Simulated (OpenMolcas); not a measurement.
# Hf²⁺: multiconfigurational calculation

Hf²⁺. Computed at this level: state-averaged SS-CASPT2, IPEA shift 0.75, real shift 0.5 hartree, closed shells 4f 5s 5p correlated, active space 2 electrons in the shell 5d, basis ANO-RCC-VTZP, X2C scalar Hamiltonian, spin-orbit coupling by RASSI with atomic mean-field integrals (OpenMolcas).

### Input
```
&GATEWAY
Coord
1

Hf 0.0 0.0 0.0
Basis=ANO-RCC-VTZP
Group=XYZ
NoMove
AngMom=0.0 0.0 0.0
AMFI
RX2C
&SEWARD
&RASSCF
FileOrb=start.orb
Symmetry=1
Spin=3
nActEl=2 0 0
Inactive=15 19
Ras2=5 0
CIRoot=10 10 1
SDav=10
CIMx=300
Iter=120 100
PrWF=0.3
OrbListing=Nothing
MaxOrb=0
Atom
>>> COPY $Project.JobIph JOB001
&RASSCF
FileOrb=start.orb
Symmetry=1
Spin=1
nActEl=2 0 0
Inactive=15 19
Ras2=5 0
CIRoot=15 15 1
SDav=15
CIMx=300
Iter=120 100
PrWF=0.3
OrbListing=Nothing
MaxOrb=0
Atom
CIOnly
>>> COPY $Project.JobIph JOB002
&RASSI
NrOfJobIphs=2 10 15
1 2 3 4 5 6 7 8 9 10
1 2 3 4 5 6 7 8 9 10 11 12 13 14 15
IphNames
JOB001
JOB002
EJob
SpinOrbit
DIPRint=1.0
SOCoupling=1000.0
Subsets=2
MEES
Property=10
'ANGMOM' 1 'ANGMOM' 2 'ANGMOM' 3 'MLTPL  1' 1 'MLTPL  1' 2 'MLTPL  1' 3
'AMFI' 1 'AMFI' 2 'AMFI' 3 'MLTPL  2' 6
SOProperty=3
'ANGMOM' 1 'ANGMOM' 2 'ANGMOM' 3
>>> COPY JOB001 $Project.JobIph
&CASPT2
Multistate=10 1 2 3 4 5 6 7 8 9 10
NoMult
Frozen=14 9
IPEA=0.75
Shift=0.5
MaxIter=60
WThr=0.0 0.3 0.05
PrWF=0.5
NoMix
>>> COPY JOB002 $Project.JobIph
&CASPT2
Multistate=15 1 2 3 4 5 6 7 8 9 10 11 12 13 14 15
NoMult
Frozen=14 9
IPEA=0.75
Shift=0.5
MaxIter=60
WThr=0.0 0.3 0.05
PrWF=0.5
NoMix
```

The file start.orb holds starting orbitals from an earlier step. A driver script formed the levels outside the program, from RASSI's spin-orbit matrix and the CASPT2 energies (for multi-state variants, the effective Hamiltonian), averaged over the components of each term or state. The log and the time are those of the CASPT2 step.

Hardware: 1 thread of Arm Neoverse V2, 24 GiB of memory available, shared host.

Run as:
```bash
OMP_NUM_THREADS=1 MOLCAS_MEM=2252 MOLCAS_PROJECT=a pymolcas a.inp > a.log  # once for each step of the input, in one work folder
```

### The program's output (extracts)
```
--- CASPT2 ---
Orbital specifications:
      -----------------------

      Symmetry species                           1   2
                                                ag  au
      Frozen orbitals                           14   9
      Inactive orbitals                          1  10
      Active orbitals                            5   0
      Secondary orbitals                        31  34
      Deleted orbitals                           0   0
      Number of basis functions                 51  53
Type of calculation                        SS-CASPT2
      Fock operator                              state-specific
      IPEA shift                                 0.75
      Real shift                                 0.50
      Imaginary shift                            0.00
      The input orbitals will be transformed to quasi-canonical
Reference energy:      -15074.0674170103
      E2 (Non-variational):      -1.0881923876
      Shift correction:          -0.0527426540
      E2 (Variational):          -1.1409350416
      Total energy:          -15075.2083520518
      Residual norm:              0.0000004166
      Reference weight:           0.90458
      Contributions to the CASPT2 correlation energy
      Active & Virtual Only:         -0.0032483489
      One Inactive Excited:          -0.0925204666
      Two Inactive Excited:          -0.9924235722
Reference energy:      -15074.0674170103
      E2 (Non-variational):      -1.0879082571
      Shift correction:          -0.0527055782
      E2 (Variational):          -1.1406138353
      Total energy:          -15075.2080308456
      Residual norm:              0.0000005515
      Reference weight:           0.90464
      Contributions to the CASPT2 correlation energy
      Active & Virtual Only:         -0.0033188355
      One Inactive Excited:          -0.0923532903
      Two Inactive Excited:          -0.9922361312
::    CASPT2 Root  1     Total energy: -15075.20835205
::    CASPT2 Root  2     Total energy: -15075.20803085
::    CASPT2 Root  3     Total energy: -15075.20804700
::    CASPT2 Root  4     Total energy: -15075.20852190
::    CASPT2 Root  5     Total energy: -15075.20816150
::    CASPT2 Root  6     Total energy: -15075.20787267
::    CASPT2 Root  7     Total energy: -15075.20816726
::    CASPT2 Root  8     Total energy: -15075.16859998
::    CASPT2 Root  9     Total energy: -15075.16859998
::    CASPT2 Root 10     Total energy: -15075.16859998
--- CASPT2 ---
Orbital specifications:
      -----------------------

      Symmetry species                           1   2
                                                ag  au
      Frozen orbitals                           14   9
      Inactive orbitals                          1  10
      Active orbitals                            5   0
      Secondary orbitals                        31  34
      Deleted orbitals                           0   0
      Number of basis functions                 51  53
Type of calculation                        SS-CASPT2
      Fock operator                              state-specific
      IPEA shift                                 0.75
      Real shift                                 0.50
      Imaginary shift                            0.00
      The input orbitals will be transformed to quasi-canonical
Reference energy:      -15074.0300013198
      E2 (Non-variational):      -1.0970415822
      Shift correction:          -0.0560467653
      E2 (Variational):          -1.1530883475
      Total energy:          -15075.1830896672
      Residual norm:              0.0000000382
      Reference weight:           0.89920
      Contributions to the CASPT2 correlation energy
      Active & Virtual Only:         -0.0119731817
      One Inactive Excited:          -0.0909166305
      Two Inactive Excited:          -0.9941517701
Reference energy:      -15074.0300013197
      E2 (Non-variational):      -1.0970201108
      Shift correction:          -0.0560430948
      E2 (Variational):          -1.1530632056
      Total energy:          -15075.1830645253
      Residual norm:              0.0000000389
      Reference weight:           0.89921
      Contributions to the CASPT2 correlation energy
      Active & Virtual Only:         -0.0119733486
      One Inactive Excited:          -0.0909213301
      Two Inactive Excited:          -0.9941254321
::    CASPT2 Root  1     Total energy: -15075.18308967
::    CASPT2 Root  2     Total energy: -15075.18306453
::    CASPT2 Root  3     Total energy: -15075.18308453
::    CASPT2 Root  4     Total energy: -15075.18309936
::    CASPT2 Root  5     Total energy: -15075.18303385
::    CASPT2 Root  6     Total energy: -15075.15952597
::    CASPT2 Root  7     Total energy: -15075.15966789
::    CASPT2 Root  8     Total energy: -15075.15957484
::    CASPT2 Root  9     Total energy: -15075.15996272
::    CASPT2 Root 10     Total energy: -15075.15983788
::    CASPT2 Root 11     Total energy: -15075.15938983
::    CASPT2 Root 12     Total energy: -15075.15965531
::    CASPT2 Root 13     Total energy: -15075.16012752
::    CASPT2 Root 14     Total energy: -15075.15979975
::    CASPT2 Root 15     Total energy: -15075.09496032
```

### Spin-orbit levels, grouped by J and assigned

```tsv
Configuration	Level	E (eV)	LS purity (%)	Landé g
5d²	³F₂	0	92	0.692
5d²	³F₃	0.3963	100	1.084
5d²	³F₄	0.7659	96	1.241
5d²	¹D₂	1.121	73	1.080
5d²	³P₀	1.262	96	–
5d²	³P₁	1.473	100	1.501
5d²	³P₂	1.827	79	1.395
5d²	¹G₄	1.857	96	1.009
5d²	¹S₀	3.688	96	–
```

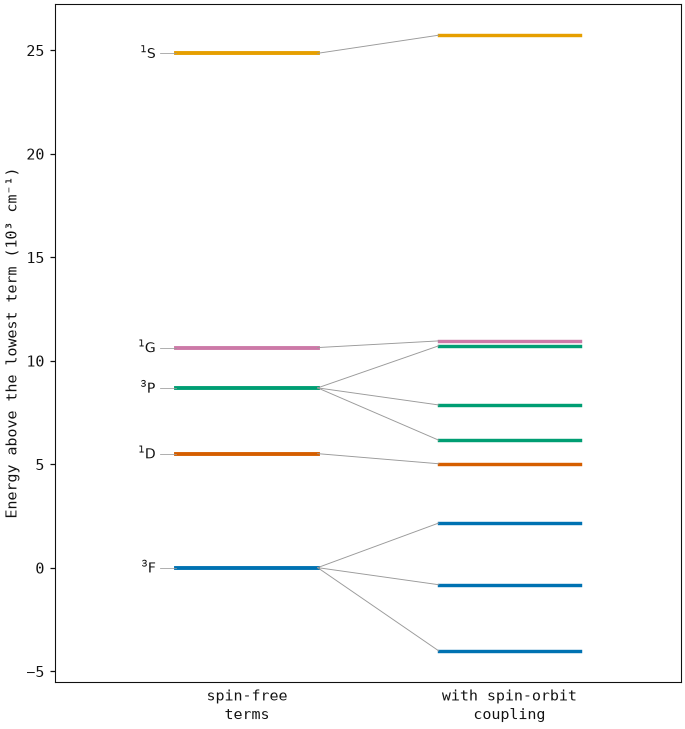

*Terms of Hf²⁺ without and with spin-orbit coupling; the J values are left off.*

³F (at 0) splits over 6,180 cm⁻¹ into J = 2, 3, 4 from the bottom up (normal); ¹D (at 5,510 cm⁻¹) gives the one level J = 2; ³P (at 8,680 cm⁻¹) splits over 4,560 cm⁻¹ into J = 0, 1, 2 from the bottom up (normal); ¹G (at 10,600 cm⁻¹) gives the one level J = 4; ¹S (at 24,800 cm⁻¹) gives the one level J = 0. The ground level lies 4,020 cm⁻¹ below the lowest term.

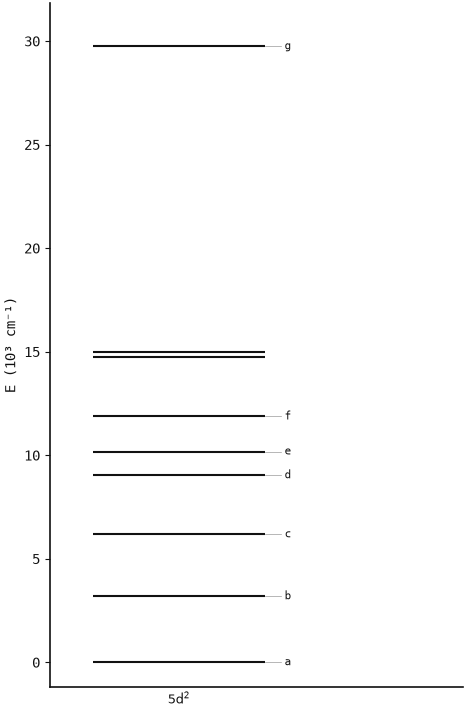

*The lowest computed levels of Hf²⁺ (hafnium, Z = 72), 7 of them lettered.*

a: 5d² ³F₂ at 0; b: 5d² ³F₃ at 3,200 cm⁻¹; c: 5d² ³F₄ at 6,180 cm⁻¹; d: 5d² ¹D₂ at 9,040 cm⁻¹; e: 5d² ³P₀ at 10,200 cm⁻¹; f: 5d² ³P₁ at 11,900 cm⁻¹; g: 5d² ¹S₀ at 29,700 cm⁻¹.

### Results in brief

```
                                 quantity                 value
                                  outcome             converged
                             lowest level               5d² ³F₂
                      first excited level   5d² ³F₃, 3,196 cm⁻¹
      energy of the lowest spin-free term  −15075.20816 hartree
    energy of the lowest spin-orbit level  −15075.22649 hartree
                CASPT2 correlation energy       −1.1407 hartree
largest spread among components of a term            161.9 cm⁻¹
                  lowest reference weight                 0.894
                                wall time                  11 s
```

### Notes

The components of ¹G, which symmetry makes degenerate, are split by 162 cm⁻¹ in CASPT2, and those of 1 more by over 50 cm⁻¹. This is an artefact; the levels of such states rest on averages and are uncertain by about as much. To bear in mind: only configurations of the active space are included.
